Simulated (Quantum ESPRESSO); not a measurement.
# Band extrema and thermoelectric coefficients of BaTe

Aim: where do the bands of BaTe have their extrema, how heavy are electrons and holes, and what Seebeck coefficient follows?

Main program and level: Quantum ESPRESSO 7.5; DFT LDA, scalar-relativistic, plane waves, GBRV ultrasoft pseudopotentials.

**1. Set-up**

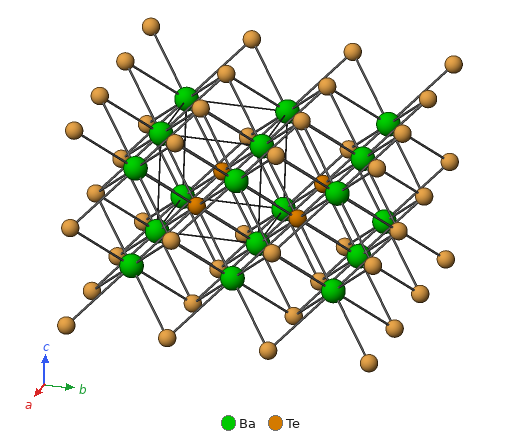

The cell as given, slightly off an axis (barium green, tellurium orange). 2×2×1 cells are drawn. Some periodic images of atoms are drawn too.

**2. A first look on a coarse mesh**

A coarse mesh with broad smearing shows cheaply whether there is a gap and how far the cell is from rest. The later settings follow from it.

probe.in reads:

```
 &control
    calculation='scf',
    prefix='x',
    outdir='./tmp',
    pseudo_dir='./pseudo',
    tprnfor=.true.,
    tstress=.true.,
    verbosity='high',
 /
 &system
    ibrav=0,
    nat=2,
    ntyp=2,
    ecutwfc=40.0,
    ecutrho=240.0,
    occupations='smearing',
    smearing='gaussian',
    degauss=0.01,
 /
 &electrons
    conv_thr=1.0d-07,
    mixing_beta=0.7,
    electron_maxstep=100,
 /
ATOMIC_SPECIES
 Ba    137.3270  Ba.upf
 Te    127.6000  Te.upf
CELL_PARAMETERS angstrom
     4.262466000    0.000000000    0.000000000
     0.000000000    4.262466000    0.000000000
     0.000000000    0.000000000    4.262466000
ATOMIC_POSITIONS crystal
 Ba     0.000000000   0.000000000   0.000000000
 Te     0.500000000   0.500000000   0.500000000
K_POINTS automatic
 4 4 4 0 0 0
```

Started as:

```bash
> OMP_NUM_THREADS=1 mpirun -n 4 pw.x -nk 4 -in probe.in > probe.out
```

Output:

```text
Program PWSCF v.7.5

     This program is part of the open-source Quantum ESPRESSO suite
     for quantum simulation of materials; please cite
         "P. Giannozzi et al., J. Phys.:Condens. Matter 21 395502 (2009);
         "P. Giannozzi et al., J. Phys.:Condens. Matter 29 465901 (2017);
         "P. Giannozzi et al., J. Chem. Phys. 152 154105 (2020);
     in publications or presentations arising from this work. More details at

     Message from routine setup:
     using ibrav=0 with symmetry is DISCOURAGED, use correct ibrav instead

     G-vector sticks info
     --------------------
     sticks:   dense  smooth     PW     G-vecs:    dense   smooth      PW
     Sum        1237     829    249                32795    17845    2969

     Using Slab Decomposition

     bravais-lattice index     =            0
     lattice parameter (alat)  =       8.0549  a.u.
     unit-cell volume          =     522.6120 (a.u.)^3
     number of atoms/cell      =            2
     number of atomic types    =            2
     number of electrons       =        16.00
     number of Kohn-Sham states=           12
     kinetic-energy cutoff     =      40.0000  Ry
     charge density cutoff     =     240.0000  Ry
     scf convergence threshold =      1.0E-07
     mixing beta               =       0.7000
     number of iterations used =            8  plain     mixing
     Exchange-correlation= SLA  PZ   NOGX NOGC
                           (   1   1   0   0   0   0   0)

     celldm(1)=   8.054893  celldm(2)=   0.000000  celldm(3)=   0.000000
     celldm(4)=   0.000000  celldm(5)=   0.000000  celldm(6)=   0.000000

     crystal axes: (cart. coord. in units of alat)
               a(1) = (   1.000000   0.000000   0.000000 )
               a(2) = (   0.000000   1.000000   0.000000 )
               a(3) = (   0.000000   0.000000   1.000000 )

     reciprocal axes: (cart. coord. in units 2 pi/alat)
               b(1) = (  1.000000  0.000000  0.000000 )
               b(2) = (  0.000000  1.000000  0.000000 )
               b(3) = (  0.000000  0.000000  1.000000 )

     PseudoPot. # 1 for Ba read from file:
     ./pseudo/Ba.upf
     Pseudo is Ultrasoft + core correction, Zval = 10.0
     Using radial grid of  907 points,  7 beta functions with:
                l(1) =   0
                l(2) =   0
                l(3) =   1
                l(4) =   1
                l(5) =   2
                l(6) =   2
                l(7) =   3
     Q(r) pseudized with  6 coefficients,  rinner =    1.700   1.700   1.700
                                                       1.700   1.700   1.700
                                                       1.700

     PseudoPot. # 2 for Te read from file:
     ./pseudo/Te.upf
     Pseudo is Ultrasoft + core correction, Zval =  6.0
     Using radial grid of  891 points,  5 beta functions with:
                l(1) =   0
                l(2) =   0
                l(3) =   1
                l(4) =   1
                l(5) =   2
     Q(r) pseudized with  6 coefficients,  rinner =    1.800   1.800   1.800
                                                       1.800   1.800

     atomic species   valence    mass     pseudopotential
     Ba               10.00   137.32700     Ba( 1.00)
     Te                6.00   127.60000     Te( 1.00)

     48 Sym. Ops., with inversion, found

                                    s                        frac. trans.

      isym =  1     identity

 cryst.   s( 1) = (     1          0          0      )
                  (     0          1          0      )
                  (     0          0          1      )

 cart.    s( 1) = (  1.0000000  0.0000000  0.0000000 )
                  (  0.0000000  1.0000000  0.0000000 )
                  (  0.0000000  0.0000000  1.0000000 )

      isym =  2     180 deg rotation - cart. axis [0,0,1]

 cryst.   s( 2) = (    -1          0          0      )
                  (     0         -1          0      )
                  (     0          0          1      )

 cart.    s( 2) = ( -1.0000000  0.0000000  0.0000000 )
                  (  0.0000000 -1.0000000  0.0000000 )
                  (  0.0000000  0.0000000  1.0000000 )

      isym =  3     180 deg rotation - cart. axis [0,1,0]

 cryst.   s( 3) = (    -1          0          0      )
                  (     0          1          0      )
                  (     0          0         -1      )

 cart.    s( 3) = ( -1.0000000  0.0000000  0.0000000 )
                  (  0.0000000  1.0000000  0.0000000 )
                  (  0.0000000  0.0000000 -1.0000000 )

      isym =  4     180 deg rotation - cart. axis [1,0,0]

 cryst.   s( 4) = (     1          0          0      )
                  (     0         -1          0      )
                  (     0          0         -1      )

 cart.    s( 4) = (  1.0000000  0.0000000  0.0000000 )
                  (  0.0000000 -1.0000000  0.0000000 )
                  (  0.0000000  0.0000000 -1.0000000 )

      isym =  5     180 deg rotation - cart. axis [1,1,0]

 cryst.   s( 5) = (     0          1          0      )
[...]
cart.    s( 5) = (  0.0000000  1.0000000  0.0000000 )
[...]
isym =  6     180 deg rotation - cart. axis [1,-1,0]

 cryst.   s( 6) = (     0         -1          0      )
[...]
cart.    s( 6) = (  0.0000000 -1.0000000  0.0000000 )
[...]
isym =  7      90 deg rotation - cart. axis [0,0,-1]

 cryst.   s( 7) = (     0         -1          0      )
[...]
cart.    s( 7) = (  0.0000000  1.0000000  0.0000000 )
[...]
isym =  8      90 deg rotation - cart. axis [0,0,1]

 cryst.   s( 8) = (     0          1          0      )
[...]
cart.    s( 8) = (  0.0000000 -1.0000000  0.0000000 )
[...]
isym =  9     180 deg rotation - cart. axis [1,0,1]

 cryst.   s( 9) = (     0          0          1      )
[...]
cart.    s( 9) = (  0.0000000  0.0000000  1.0000000 )
[...]
isym = 10     180 deg rotation - cart. axis [-1,0,1]

 cryst.   s(10) = (     0          0         -1      )
[...]
cart.    s(10) = (  0.0000000  0.0000000 -1.0000000 )
[...]
isym = 11      90 deg rotation - cart. axis [0,1,0]

 cryst.   s(11) = (     0          0         -1      )
[...]
cart.    s(11) = (  0.0000000  0.0000000  1.0000000 )
[...]
isym = 12      90 deg rotation - cart. axis [0,-1,0]

 cryst.   s(12) = (     0          0          1      )
[...]
End of self-consistent calculation

          k = 0.0000 0.0000 0.0000 (  2205 PWs)   bands (ev):

   -21.0947  -6.0679  -6.0679  -6.0679  -3.4337   6.6191   6.6191   6.6191
     7.6796   7.6796   9.1239  11.5248

     occupation numbers
     1.0000   1.0000   1.0000   1.0000   1.0000   1.0000   1.0000   1.0000
     0.0001   0.0001   0.0000   0.0000

          k = 0.0000 0.0000 0.2500 (  2252 PWs)   bands (ev):

   -21.0816  -6.3771  -6.0428  -6.0428  -3.0571   4.6980   6.3810   6.3810
     8.0154   9.2118  10.9661  11.7276

     occupation numbers
     1.0000   1.0000   1.0000   1.0000   1.0000   1.0000   1.0000   1.0000
     0.0000   0.0000   0.0000   0.0000

          k = 0.0000 0.0000-0.5000 (  2240 PWs)   bands (ev):

   -21.0683  -6.6388  -6.0174  -6.0174  -2.6864   3.5984   6.1490   6.1490
     8.5061  11.2443  11.7289  11.8580

     occupation numbers
     1.0000   1.0000   1.0000   1.0000   1.0000   1.0000   1.0000   1.0000
     0.0000   0.0000   0.0000   0.0000

          k = 0.0000 0.2500 0.2500 (  2241 PWs)   bands (ev):

   -21.0687  -6.3549  -6.2529  -6.0205  -2.9104   4.7046   5.4569   6.4472
     8.6892   9.9102  10.1190  10.5206

     occupation numbers
     1.0000   1.0000   1.0000   1.0000   1.0000   1.0000   1.0000   1.0000
     0.0000   0.0000   0.0000   0.0000

          k = 0.0000 0.2500-0.5000 (  2210 PWs)   bands (ev):

   -21.0559  -6.5379  -6.2301  -5.9979  -2.7806   4.1951   5.4513   6.4862
     8.6275  10.2163  10.5686  11.0246

     occupation numbers
     1.0000   1.0000   1.0000   1.0000   1.0000   1.0000   1.0000   1.0000
     0.0000   0.0000   0.0000   0.0000

          k = 0.0000-0.5000-0.5000 (  2216 PWs)   bands (ev):

   -21.0433  -6.4290  -6.4290  -5.9783  -2.8883   4.9764   4.9764   6.9703
     7.8409   9.4354   9.8647   9.8647

     occupation numbers
     1.0000   1.0000   1.0000   1.0000   1.0000   1.0000   1.0000   0.9999
     0.0000   0.0000   0.0000   0.0000

          k = 0.2500 0.2500 0.2500 (  2238 PWs)   bands (ev):

   -21.0563  -6.3159  -6.2201  -6.2201  -2.8256   5.1799   5.1799   5.2188
     9.5935   9.5935  10.3583  11.6511

     occupation numbers
     1.0000   1.0000   1.0000   1.0000   1.0000   1.0000   1.0000   1.0000
     0.0000   0.0000   0.0000   0.0000

          k = 0.2500 0.2500-0.5000 (  2232 PWs)   bands (ev):

   -21.0437  -6.4651  -6.2120  -6.1868  -2.7471   4.3946   4.9103   5.7899
     9.3864   9.5412   9.9986  12.4531

     occupation numbers
     1.0000   1.0000   1.0000   1.0000   1.0000   1.0000   1.0000   1.0000
     0.0000   0.0000   0.0000   0.0000

          k = 0.2500-0.5000-0.5000 (  2268 PWs)   bands (ev):

   -21.0315  -6.3889  -6.3889  -6.1683  -2.7169   4.5106   4.5106   5.1680
     9.1449  10.5759  10.5759  11.7088

     occupation numbers
     1.0000   1.0000   1.0000   1.0000   1.0000   1.0000   1.0000   1.0000
     0.0000   0.0000   0.0000   0.0000

          k =-0.5000-0.5000-0.5000 (  2272 PWs)   bands (ev):

   -21.0195  -6.3479  -6.3479  -6.3479  -2.5231   4.1159   4.1159   4.1159
    11.5458  11.5458  11.5458  13.2517

     occupation numbers
     1.0000   1.0000   1.0000   1.0000   1.0000   1.0000   1.0000   1.0000
     0.0000   0.0000   0.0000   0.0000

     the Fermi energy is     7.3299 ev

!    total energy              =     -97.12906059 Ry
     estimated scf accuracy    <          7.0E-09 Ry
     smearing contrib. (-TS)   =      -0.00000048 Ry
     internal energy E=F+TS    =     -97.12906011 Ry

     The total energy is F=E-TS. E is the sum of the following terms:
     one-electron contribution =      -2.56563794 Ry
     hartree contribution      =       7.47313764 Ry
     xc contribution           =     -42.18415054 Ry
     ewald contribution        =     -59.85240927 Ry

     convergence has been achieved in   8 iterations

     negative rho (up, down):  8.993E-02 0.000E+00

     Forces acting on atoms (cartesian axes, Ry/au):

     atom    1 type  1   force =     0.00000000    0.00000000    0.00000000
     atom    2 type  2   force =     0.00000000    0.00000000    0.00000000
     The non-local contrib.  to forces
     atom    1 type  1   force =     0.00000000    0.00000000    0.00000000
     atom    2 type  2   force =     0.00000000    0.00000000    0.00000000
     The ionic contribution  to forces
     atom    1 type  1   force =    -0.00000000   -0.00000000   -0.00000000
     atom    2 type  2   force =     0.00000000    0.00000000    0.00000000
     The local contribution  to forces
     atom    1 type  1   force =     0.00000000    0.00000000    0.00000000
     atom    2 type  2   force =     0.00000000    0.00000000    0.00000000
     The core correction contribution to forces
     atom    1 type  1   force =    -0.00000000    0.00000000    0.00000000
     atom    2 type  2   force =    -0.00000000    0.00000000   -0.00000000
     The Hubbard contrib.    to forces
     atom    1 type  1   force =     0.00000000    0.00000000    0.00000000
     atom    2 type  2   force =     0.00000000    0.00000000    0.00000000
     The SCF correction term to forces
     atom    1 type  1   force =     0.00000000    0.00000000   -0.00000000
     atom    2 type  2   force =     0.00000000   -0.00000000   -0.00000000

     Total force =     0.000000     Total SCF correction =     0.000000

     Computing stress (Cartesian axis) and pressure

     negative rho (up, down):  8.993E-02 0.000E+00
          total   stress  (Ry/bohr**3)                   (kbar)     P=      -30.91
  -0.00021013   0.00000000   0.00000000          -30.91        0.00        0.00
   0.00000000  -0.00021013   0.00000000            0.00      -30.91        0.00
   0.00000000   0.00000000  -0.00021013            0.00        0.00      -30.91

     kinetic stress (kbar)   3442.65      0.00      0.00
                                0.00   3442.65      0.00
                                0.00      0.00   3442.65

     local   stress (kbar)   5303.86     -0.00      0.00
                               -0.00   5303.86     -0.00
                                0.00     -0.00   5303.86

     nonloc. stress (kbar)  -2124.62      0.00      0.00
                                0.00  -2124.62      0.00
                                0.00      0.00  -2124.62

     hartree stress (kbar)    701.18      0.00     -0.00
                                0.00    701.18      0.00
                               -0.00      0.00    701.18

     exc-cor stress (kbar)   7284.17      0.00      0.00
                                0.00   7284.17      0.00
                                0.00      0.00   7284.17

     corecor stress (kbar)  -9022.39      0.00     -0.00
                                0.00  -9022.39      0.00
                               -0.00      0.00  -9022.39

     ewald   stress (kbar)  -5615.76      0.00      0.00
                                0.00  -5615.76      0.00
                                0.00      0.00  -5615.76

     hubbard stress (kbar)      0.00      0.00      0.00
                                0.00      0.00      0.00
[...]
DFT-D   stress (kbar)      0.00      0.00      0.00
[...]
XDM     stress (kbar)      0.00      0.00      0.00
[...]
dft-nl  stress (kbar)      0.00      0.00      0.00
                                0.00      0.00      0.00
                                0.00      0.00      0.00

     TS-vdW  stress (kbar)      0.00      0.00      0.00
                                0.00      0.00      0.00
                                0.00      0.00      0.00

     MDB     stress (kbar)      0.00      0.00      0.00
                                0.00      0.00      0.00
                                0.00      0.00      0.00

     3D-RISM stress (kbar)      0.00      0.00      0.00
                                0.00      0.00      0.00
                                0.00      0.00      0.00

     Writing all to output data dir ./tmp/x.save/ :
     XML data file, charge density, pseudopotentials, collected wavefunctions

   JOB DONE.
```

Wall time 4.8 s (4 MPI ranks of Intel Xeon Platinum 8488C (Sapphire Rapids), shared host); peak memory 0.12 GiB; 18 s of CPU time.

A gap read on the k-mesh alone can miss the band edges.

Numbers from this step:

```yaml
free_energy: -1321.5082 eV
energy_per_atom: -660.7541 eV
volume_per_atom: 38.72 Å³
pressure: -3.091 GPa
gap_on_the_ground_state_mesh: 0.7093 eV
```

The cell starts stretched (-3.1 GPa), and the mesh shows a gap of 0.71 eV.

[end of part 1 of 5]

[Launcher and loader lines and one remark on files are left out of these logs.]

[Logs are printed without paths, hosts, clocks, repeated set-up lines and the standing remarks that a program may print on its own settings, such as how far it seeks lower states.]

[Hosts, paths, dates, database ids (printed as entryN), source tags and the programs' standing remarks are cut or masked in the printed files.]
